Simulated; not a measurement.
# Br₃HHfO: a spread of methods and bases

Aim: run Br₃HHfO under a spread of inputs, and see what each costs and gives.

Computed with an electronic-structure code, Gaussian basis. Level: the settings change from run to run.

## Step 1: The geometry

The geometry comes from an earlier relaxation with PBE0-D4 in a triple-zeta def2 set; it is a stationary point. Hf takes a core potential in def2 sets; no spin-orbit term is included.

SMILES `[OH][Hf]([Br])([Br])[Br]`, 6 atoms, charge 0, spin multiplicity 1.

Atoms are counted from 1 here; the program's logs count them from 0.

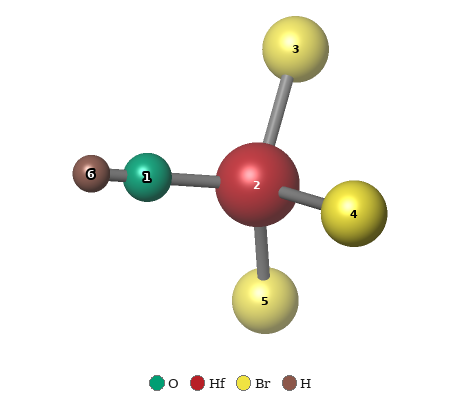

The geometry (oxygen teal, hafnium red, bromine yellow, hydrogen brown); atoms are numbered from 1 in the order of the file.

## Step 2: r2SCAN/def2-SVP

This run has D3(BJ) with three-body dispersion.

in.yaml

```yaml
crystal:
  periodic: [false, false, false]
  atoms:
    - {symbol: O, position_ang: [-0.742798, 0.240478, 1.278363]}
    - {symbol: Hf, position_ang: [0.187937, -0.061012, -0.323230]}
    - {symbol: Br, position_ang: [2.548020, -0.650466, 0.208691]}
    - {symbol: Br, position_ang: [-0.898276, -1.934333, -1.552472]}
    - {symbol: Br, position_ang: [0.120564, 2.010912, -1.702672]}
    - {symbol: H, position_ang: [-1.215447, 0.394420, 2.091310]}
basis:
  gaussian: {orbitals: def2-SVP}
hamiltonian: {xc: {name: r2SCAN}, dispersion: d3bjatm}
```

The run is started by

```sh
$ dft run in.yaml --threads 4 --pin off --events-out ev --progress --plain --max-ram 11315MiB
```

What it wrote:

```text
Functional definition: r2SCAN
  name "r2SCAN"
  cite "Furness, Kaplan, Ning, Perdew & Sun, J. Phys. Chem. Lett. 11, 8208 (2020) doi:10.1021/acs.jpclett.0c02405"
  cite "Furness, Kaplan, Ning, Perdew & Sun, J. Phys. Chem. Lett. 11, 9248 (2020) doi:10.1021/acs.jpclett.0c03077"
  parent r2scan
  parameter k0 = 0.174
  parameter k1 = 0.065
  parameter a1 = 4.9479
  exchange = r2scan_x(k0 = k0, k1 = k1, a1 = a1)
  correlation = r2scan_c
1550 factors; their error is unknown
mean field evaluation 1: about -213484.0353 eV, gradient 5.6e1 eV
mean field evaluation 2: about -213413.9022 eV, gradient 1.8e2 eV
mean field evaluation 4: about -213488.9524 eV, gradient 1.6e1 eV
mean field evaluation 8: about -213489.7113 eV, gradient 1.7e-1 eV
mean field evaluation 16: about -213489.5085 eV, gradient 2.6e-4 eV
mean field -213489.50850440 eV, -7845.5947291506 hartree, gradient 3.0e-5 eV, S^2 0.000000; 0 other end points of the search recorded, 0 dependent functions left out
reference -213489.50852726 eV, -7845.5947299907 hartree; 63, 63 occupied and 84, 84 virtual orbitals, 1550 factors
Total energy: -213489.56956429 eV, -7845.5969730600 hartree
```

Run time: 1.6 s. Hardware: 4 threads of AMD EPYC 9R45, shared host.

## Step 3: PBE-QIDH/def2-mTZVP

Set apart from the defaults: charge -1, multiplicity 2.

Changes to in.yaml since step 2:

```diff
@@ -10,3 +10,6 @@
 basis:
-  gaussian: {orbitals: def2-SVP}
-hamiltonian: {xc: {name: r2SCAN}, dispersion: d3bjatm}
+  gaussian: {orbitals: def2-mTZVP}
+total_charge: -1
+magnetization: {spin_polarized: true, initial_magnetization: 1}
+hamiltonian: {xc: {name: PBE-QIDH}}
+output: {forces: true}
```

Same command.

What it wrote:

```text
Functional definition: PBE-QIDH
  name "PBE-QIDH"
  cite "Brémond, Sancho-García, Pérez-Jiménez & Adamo, J. Chem. Phys. 141, 031101 (2014) doi:10.1063/1.4890314"
  cite "Perdew, Burke & Ernzerhof, Phys. Rev. Lett. 77, 3865 (1996) doi:10.1103/PhysRevLett.77.3865"
  parameter a = 3^(-1/3)
  parameter c = 1/3
  exchange = (1 - a)*pbe_x + a*exact_x
  correlation = (1 - c)*pbe_c + c*(mp2_os + mp2_ss)
1607 factors; integrals over basis functions are off by at most 9.0e-4 eV
mean field evaluation 1: about -213444.2523 eV, gradient 2.8e1 eV
mean field evaluation 2: about -213444.2788 eV, gradient 2.8e1 eV
mean field evaluation 4: about -213447.7853 eV, gradient 1.9e0 eV
mean field evaluation 8: about -213447.8403 eV, gradient 5.1e-1 eV
mean field evaluation 16: about -213449.1693 eV, gradient 3.7e0 eV
mean field evaluation 32: about -213449.3744 eV, gradient 1.7e-5 eV
mean field evaluation 64: about -213449.3710 eV, gradient 4.1e-1 eV
mean field -213449.37442538 eV, -7844.1198289502 hartree, gradient 1.3e-6 eV, S^2 0.753971; 8 other end points of the search recorded, 0 dependent functions left out
28 core orbitals not correlated: weight in the atoms' cores, before any rotation towards them, 1.000 or more for the frozen orbitals, at most 0.000 for the correlated occupied ones
reference -213449.37443757 eV, -7844.1198293982 hartree; 36, 35 occupied and 107, 108 virtual orbitals, 1607 factors
second order -33.70876542 eV of doubles, -0.00000000 eV of singles
the calculation of the forces begins
Total energy: -213460.61069271 eV, -7844.5327541584 hartree
Atom 0 at    -0.742798     0.240478     1.278363 Å, force    -0.973651     0.441199     1.584566 eV/Å
Atom 1 at     0.187937    -0.061012    -0.323230 Å, force     0.086511    -0.503125     0.197611 eV/Å
Atom 2 at     2.548020    -0.650466     0.208691 Å, force     1.530369    -0.353207     0.217877 eV/Å
Atom 3 at    -0.898276    -1.934333    -1.552472 Å, force    -0.626881    -1.156956    -0.885217 eV/Å
Atom 4 at     0.120564     2.010912    -1.702672 Å, force    -0.063084     1.544211    -1.003268 eV/Å
Atom 5 at    -1.215447     0.394420     2.091310 Å, force     0.046736     0.027879    -0.111569 eV/Å
Dipole moment:    -0.266081    -0.074194     0.574258 e Å
```

Run time: 32 s. Hardware: 4 threads of AMD EPYC 9R45, shared host; peak memory 1.2 GiB.

Largest force 1.911 eV/Å, ⟨S²⟩ 0.754.

## Step 4: wB97X-V/def2-TZVP

This run has charge -1, multiplicity 2.

Changes to in.yaml since step 3:

```diff
@@ -10,6 +10,6 @@
 basis:
-  gaussian: {orbitals: def2-mTZVP}
+  gaussian: {orbitals: def2-TZVP}
 total_charge: -1
 magnetization: {spin_polarized: true, initial_magnetization: 1}
-hamiltonian: {xc: {name: PBE-QIDH}}
+hamiltonian: {xc: {name: wB97X-V}}
 output: {forces: true}
```

Launched as before.

What it wrote:

```text
Functional definition: wB97X-V
  name "wB97X-V"
  cite "Mardirossian & Head-Gordon, Phys. Chem. Chem. Phys. 16, 9904 (2014) doi:10.1039/C3CP54374A"
  cite "Becke, J. Chem. Phys. 107, 8554 (1997) doi:10.1063/1.475007"
  cite "Vydrov & Van Voorhis, J. Chem. Phys. 133, 244103 (2010) doi:10.1063/1.3521275"
  parameter omega = 0.3/bohr
  parameter cx = 0.167
  parameter cx1 = 0.603
  parameter cx2 = 1.194
  parameter css0 = 0.556
  parameter css1 = -0.257
  parameter cos0 = 1.219
  parameter cos1 = -1.850
  parameter b = 6.0
  parameter c = 0.01
  exchange = spin_sum(e_x_unif_sr(omega)*poly(b97_u_x, 1 - cx, cx1, cx2)) + cx*exact_x_sr(omega) + exact_x_lr(omega)
  correlation = spin_sum(e_c_pw_same_spin*poly(b97_u_same, css0, css1))
      + integral(e_c_pw_opposite_spin*poly(b97_u_opposite, cos0, cos1)) + vv10(b, c)
1591 factors; integrals over basis functions are off by at most 1.2e-3 eV
279 factors; integrals over basis functions are off by at most 3.6e-5 eV
mean field evaluation 1: about -213492.4974 eV, gradient 3.1e1 eV
mean field evaluation 2: about -213486.8387 eV, gradient 5.2e1 eV
mean field evaluation 4: about -213496.7081 eV, gradient 1.5e0 eV
mean field evaluation 8: about -213496.7866 eV, gradient 2.5e-1 eV
mean field evaluation 16: about -213497.0485 eV, gradient 2.8e0 eV
mean field evaluation 32: about -213498.1080 eV, gradient 1.4e-4 eV
mean field evaluation 64: about -213498.1079 eV, gradient 3.3e-3 eV
mean field -213498.10803515 eV, -7845.9107560766 hartree, gradient 2.7e-6 eV, S^2 0.752182; 6 other end points of the search recorded, 0 dependent functions left out
the calculation of the forces begins
reference -213498.10803326 eV, -7845.9107560071 hartree; 64, 63 occupied and 157, 158 virtual orbitals, 1591 factors
Total energy: -213498.10803326 eV, -7845.9107560071 hartree
Atom 0 at    -0.742798     0.240478     1.278363 Å, force    -1.107035     0.500393     1.801240 eV/Å
Atom 1 at     0.187937    -0.061012    -0.323230 Å, force     0.200108    -0.531016    -0.000277 eV/Å
Atom 2 at     2.548020    -0.650466     0.208691 Å, force     1.533992    -0.350046     0.220991 eV/Å
Atom 3 at    -0.898276    -1.934333    -1.552472 Å, force    -0.633250    -1.157833    -0.886835 eV/Å
Atom 4 at     0.120564     2.010912    -1.702672 Å, force    -0.066961     1.524093    -0.981305 eV/Å
Atom 5 at    -1.215447     0.394420     2.091310 Å, force     0.073146     0.014410    -0.153814 eV/Å
Dipole moment:    -0.278447    -0.061324     0.590256 e Å
```

Wall time 2.6 min (4 threads of AMD EPYC 9R45, shared host); peak memory 1.9 GiB.

Largest force 2.173 eV/Å, ⟨S²⟩ 0.752.

## Step 5: B2PLYP/def2-SVPD

Set apart from the defaults: atoms shaken by 0.08 Å, high accuracy.

in.yaml

```yaml
crystal:
  periodic: [false, false, false]
  atoms:
    - {symbol: O, position_ang: [-0.810629, 0.159118, 1.256260]}
    - {symbol: Hf, position_ang: [0.155274, 0.031629, -0.363576]}
    - {symbol: Br, position_ang: [2.647767, -0.732032, 0.192508]}
    - {symbol: Br, position_ang: [-0.756837, -1.812319, -1.389417]}
    - {symbol: Br, position_ang: [0.092223, 1.982020, -1.699252]}
    - {symbol: H, position_ang: [-1.159934, 0.597091, 2.200158]}
basis:
  gaussian: {orbitals: def2-SVPD}
hamiltonian: {xc: {name: B2PLYP}}
accuracy: high
output: {forces: true}
```

The command is unchanged.

What it wrote:

```text
Functional definition: B2PLYP
  name "B2PLYP"
  cite "Grimme, J. Chem. Phys. 124, 034108 (2006) doi:10.1063/1.2148954"
  cite "Becke, Phys. Rev. A 38, 3098 (1988) doi:10.1103/PhysRevA.38.3098"
  cite "Lee, Yang & Parr, Phys. Rev. B 37, 785 (1988) doi:10.1103/PhysRevB.37.785"
  parameter a = 0.53
  parameter c = 0.27
  exchange = (1 - a)*b88_x + a*exact_x
  correlation = (1 - c)*lyp_c + c*(mp2_os + mp2_ss)
3494 factors; integrals over basis functions are off by at most 4.6e-9 eV
mean field evaluation 1: about -213436.6267 eV, gradient 5.1e1 eV
mean field evaluation 2: about -213436.7872 eV, gradient 5.1e1 eV
mean field evaluation 4: about -213441.8838 eV, gradient 5.2e0 eV
mean field evaluation 8: about -213441.9720 eV, gradient 4.9e-1 eV
mean field evaluation 16: about -213441.9728 eV, gradient 2.3e-4 eV
mean field -213441.97275821 eV, -7843.8478226988 hartree, gradient 6.6e-8 eV, S^2 0.000000; 0 other end points of the search recorded, 0 dependent functions left out
28 core orbitals not correlated: weight in the atoms' cores, before any rotation towards them, 1.000 or more for the frozen orbitals, at most 0.000 for the correlated occupied ones
reference -213441.97278375 eV, -7843.8478236374 hartree; 35, 35 occupied and 126, 126 virtual orbitals, 3494 factors
second order -38.00344666 eV of doubles, -0.00000000 eV of singles
the calculation of the forces begins
Total energy: -213452.23371435 eV, -7844.2249058819 hartree
Atom 0 at    -0.810629     0.159118     1.256260 Å, force    -1.806810     2.267986     4.696614 eV/Å
Atom 1 at     0.155274     0.031629    -0.363576 Å, force     3.283088     0.158419     3.127208 eV/Å
Atom 2 at     2.647767    -0.732032     0.192508 Å, force    -1.108208     0.481627    -0.250945 eV/Å
Atom 3 at    -0.756837    -1.812319    -1.389417 Å, force    -1.690264    -3.117356    -1.991951 eV/Å
Atom 4 at     0.092223     1.982020    -1.699252 Å, force    -0.147207     2.155176    -1.469691 eV/Å
Atom 5 at    -1.159934     0.597091     2.200158 Å, force     1.469401    -1.945852    -4.111235 eV/Å
Dipole moment:    -0.567340     0.285381     0.294584 e Å
```

Run time: 20 s. Hardware: 4 threads of AMD EPYC 9R45, shared host; peak memory 1.5 GiB.

Largest force 5.520 eV/Å, dipole 3.36 D.

## Step 6: B97/def2-mTZVPP

Set apart from the defaults: coordinates scaled by 1.12.

in.yaml

```yaml
crystal:
  periodic: [false, false, false]
  atoms:
    - {symbol: O, position_ang: [-0.831934, 0.269335, 1.431766]}
    - {symbol: Hf, position_ang: [0.210490, -0.068333, -0.362017]}
    - {symbol: Br, position_ang: [2.853783, -0.728522, 0.233734]}
    - {symbol: Br, position_ang: [-1.006070, -2.166453, -1.738769]}
    - {symbol: Br, position_ang: [0.135032, 2.252221, -1.906993]}
    - {symbol: H, position_ang: [-1.361301, 0.441751, 2.342267]}
basis:
  gaussian: {orbitals: def2-mTZVPP}
hamiltonian: {xc: {name: B97}}
```

Same command.

What it wrote:

```text
Functional definition: B97
  name "B97"
  cite "Becke, J. Chem. Phys. 107, 8554 (1997) doi:10.1063/1.475007"
  parameter cx = 0.1943
  parameter cx0 = 0.8094
  parameter cx1 = 0.5073
  parameter cx2 = 0.7481
  parameter css0 = 0.1737
  parameter css1 = 2.3487
  parameter css2 = -2.4868
  parameter cos0 = 0.9454
  parameter cos1 = 0.7471
  parameter cos2 = -4.5961
  exchange = spin_sum(e_x_unif_s*poly(b97_u_x, cx0, cx1, cx2)) + cx*exact_x
  correlation = spin_sum(e_c_pw_same_spin*poly(b97_u_same, css0, css1, css2))
      + integral(e_c_pw_opposite_spin*poly(b97_u_opposite, cos0, cos1, cos2))
1624 factors; integrals over basis functions are off by at most 9.7e-4 eV
mean field evaluation 1: about -213495.9431 eV, gradient 6.5e1 eV
mean field evaluation 2: about -213285.8984 eV, gradient 2.9e2 eV
mean field evaluation 4: about -213504.0602 eV, gradient 1.6e1 eV
mean field evaluation 8: about -213504.8838 eV, gradient 1.9e0 eV
mean field evaluation 16: about -213504.8918 eV, gradient 3.3e-4 eV
mean field -213504.89178436 eV, -7846.1600542618 hartree, gradient 5.1e-5 eV, S^2 0.000000; 0 other end points of the search recorded, 0 dependent functions left out
reference -213504.89180979 eV, -7846.1600551965 hartree; 63, 63 occupied and 110, 110 virtual orbitals, 1624 factors
Total energy: -213504.89180979 eV, -7846.1600551965 hartree
```

Run time: 3 s. Hardware: 4 threads of AMD EPYC 9R45, shared host; peak memory 0.7 GiB.

## Step 7: r2SCANh/def2-SVP

Set apart from the defaults: charge +1, multiplicity 2, D3(BJ) dispersion, relativity set to scalar.

in.yaml

```yaml
crystal:
  periodic: [false, false, false]
  atoms:
    - {symbol: O, position_ang: [-0.742798, 0.240478, 1.278363]}
    - {symbol: Hf, position_ang: [0.187937, -0.061012, -0.323230]}
    - {symbol: Br, position_ang: [2.548020, -0.650466, 0.208691]}
    - {symbol: Br, position_ang: [-0.898276, -1.934333, -1.552472]}
    - {symbol: Br, position_ang: [0.120564, 2.010912, -1.702672]}
    - {symbol: H, position_ang: [-1.215447, 0.394420, 2.091310]}
basis:
  gaussian: {orbitals: def2-SVP}
total_charge: 1
magnetization: {spin_polarized: true, initial_magnetization: 1}
hamiltonian: {xc: {name: r2SCANh}, dispersion: d3bj, pseudopotentials: {relativity: scalar}}
```

Launched as before.

What it wrote:

```text
Warning: the engine holds no damping parameters fitted to this dispersion correction and functional, so the run takes those fitted to r2scanh beside the three-body term, which d3bj leaves out (hamiltonian.dispersion, under Limitations)
Functional definition: r2SCANh
  name "r2SCANh"
  cite "Bursch, Neugebauer, Ehlert & Grimme, J. Chem. Phys. 156, 134105 (2022) doi:10.1063/5.0086040"
  cite "Furness, Kaplan, Ning, Perdew & Sun, J. Phys. Chem. Lett. 11, 8208 (2020) doi:10.1021/acs.jpclett.0c02405"
  cite "Furness, Kaplan, Ning, Perdew & Sun, J. Phys. Chem. Lett. 11, 9248 (2020) doi:10.1021/acs.jpclett.0c03077"
  parent r2scan
  parameter a = 0.1
  parameter k0 = 0.174
  parameter k1 = 0.065
  parameter a1 = 4.9479
  exchange = (1 - a)*r2scan_x(k0 = k0, k1 = k1, a1 = a1) + a*exact_x
  correlation = r2scan_c
1414 factors; integrals over basis functions are off by at most 6.2e-4 eV
mean field evaluation 1: about -215485.3736 eV, gradient 5.0e1 eV
mean field evaluation 2: about -215380.2202 eV, gradient 1.4e2 eV
mean field evaluation 4: about -215494.0999 eV, gradient 1.1e1 eV
mean field evaluation 8: about -215494.7942 eV, gradient 5.3e-1 eV
mean field evaluation 16: about -215494.8332 eV, gradient 4.5e-3 eV
mean field evaluation 32: about -215494.8332 eV, gradient 3.3e-5 eV
mean field evaluation 64: about -215494.7815 eV, gradient 7.4e-1 eV
mean field -215494.83317458 eV, -7919.2890515218 hartree, gradient 1.0e-5 eV, S^2 0.758261; 10 other end points of the search recorded, 0 dependent functions left out
reference -215494.83319941 eV, -7919.2890524343 hartree; 63, 62 occupied and 84, 85 virtual orbitals, 1414 factors
Total energy: -215494.90460387 eV, -7919.2916764998 hartree
Relativity: scalar
```

Run time: 17 s. Hardware: 4 threads of AMD EPYC 9R45, shared host; peak memory 1.1 GiB.

⟨S²⟩ 0.758.

## Step 8: PBE0/def2-SVPD

Options: a point charge of 2.00 e beside it.

Changes to in.yaml since step 7:

```diff
@@ -10,5 +10,4 @@
 basis:
-  gaussian: {orbitals: def2-SVP}
-total_charge: 1
-magnetization: {spin_polarized: true, initial_magnetization: 1}
-hamiltonian: {xc: {name: r2SCANh}, dispersion: d3bj, pseudopotentials: {relativity: scalar}}
+  gaussian: {orbitals: def2-SVPD, point_charges: [{charge: 2.00, position_ang: [6.397, -0.456, 0.472]}]}
+hamiltonian: {xc: {name: PBE0}}
+output: {forces: true}
```

The command is unchanged.

What it wrote:

```text
Functional definition: PBE0
  name "PBE0"
  cite "Adamo & Barone, J. Chem. Phys. 110, 6158 (1999) doi:10.1063/1.478522"
  cite "Perdew, Burke & Ernzerhof, Phys. Rev. Lett. 77, 3865 (1996) doi:10.1103/PhysRevLett.77.3865"
  parent pbe
  parameter a = 0.25
  parameter kappa = 0.804
  parameter beta = 0.06672455060314922
  exchange = (1 - a)*pbe_x(kappa = kappa, mu = beta*pi^2/3) + a*exact_x
  correlation = pbe_c(beta = beta)
1799 factors; integrals over basis functions are off by at most 9.9e-4 eV
mean field evaluation 1: about -213458.7576 eV, gradient 5.7e1 eV
mean field evaluation 2: about -213380.6140 eV, gradient 1.7e2 eV
mean field evaluation 4: about -213464.1405 eV, gradient 1.7e1 eV
mean field evaluation 8: about -213464.8976 eV, gradient 3.3e-1 eV
mean field evaluation 16: about -213464.9737 eV, gradient 2.0e-3 eV
mean field -213464.97373545 eV, -7844.6930930216 hartree, gradient 5.4e-5 eV, S^2 0.000000; 1 other end points of the search recorded, 0 dependent functions left out
the calculation of the forces begins
reference -213464.97378568 eV, -7844.6930948676 hartree; 63, 63 occupied and 126, 126 virtual orbitals, 1799 factors
Total energy: -213464.97378568 eV, -7844.6930948676 hartree
Atom 0 at    -0.742798     0.240478     1.278363 Å, force     0.495051    -0.122395    -0.294980 eV/Å
Atom 1 at     0.187937    -0.061012    -0.323230 Å, force    -1.991416     0.457813    -0.716430 eV/Å
Atom 2 at     2.548020    -0.650466     0.208691 Å, force     2.485113    -0.401231     0.470003 eV/Å
Atom 3 at    -0.898276    -1.934333    -1.552472 Å, force     0.276704     0.299769     0.223060 eV/Å
Atom 4 at     0.120564     2.010912    -1.702672 Å, force     0.091005    -0.284754     0.193104 eV/Å
Atom 5 at    -1.215447     0.394420     2.091310 Å, force    -0.278749     0.068655     0.234764 eV/Å
Dipole moment:    -1.654744     0.189609     0.187865 e Å
```

Run time: 2.9 s. Hardware: 4 threads of AMD EPYC 9R45, shared host; peak memory 0.76 GiB.

Largest force 2.561 eV/Å, dipole 8.05 D.

## Step 9: The runs in one table

```tsv
level	charge	multiplicity	geometry	functions	energy (eV)	time
r2SCAN/def2-SVP	0	1	relaxed	147	-213489.570	1.6 s
PBE-QIDH/def2-mTZVP	-1	2	relaxed	171	-213460.611	32 s
wB97X-V/def2-TZVP	-1	2	relaxed	221	-213498.108	2.6 min
B2PLYP/def2-SVPD	0	1	shaken	189	-213452.234	20 s
B97/def2-mTZVPP	0	1	scaled	173	-213504.892	3 s
r2SCANh/def2-SVP	1	2	relaxed	147	-215494.905	17 s
PBE0/def2-SVPD	0	1	relaxed, point charge	189	-213464.974	2.9 s
```

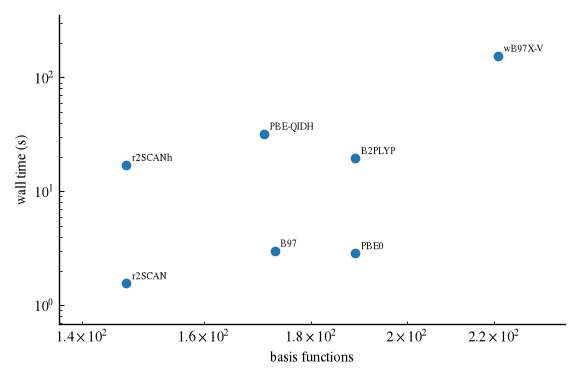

Wall time against the number of basis functions (shared host).

## Step 10: Outcome

| quantity | value |
| --- | --- |
| runs | 7 |
| quickest | r2SCAN/def2-SVP, 1.6 s |
| slowest | wB97X-V/def2-TZVP, 2.6 min |

In words: The runs differ in state or geometry as well as level, so their energies can't be set against each other. wB97X-V/def2-TZVP took 100 times as long as r2SCAN/def2-SVP. The jobs differ in tasks and options as well as level.
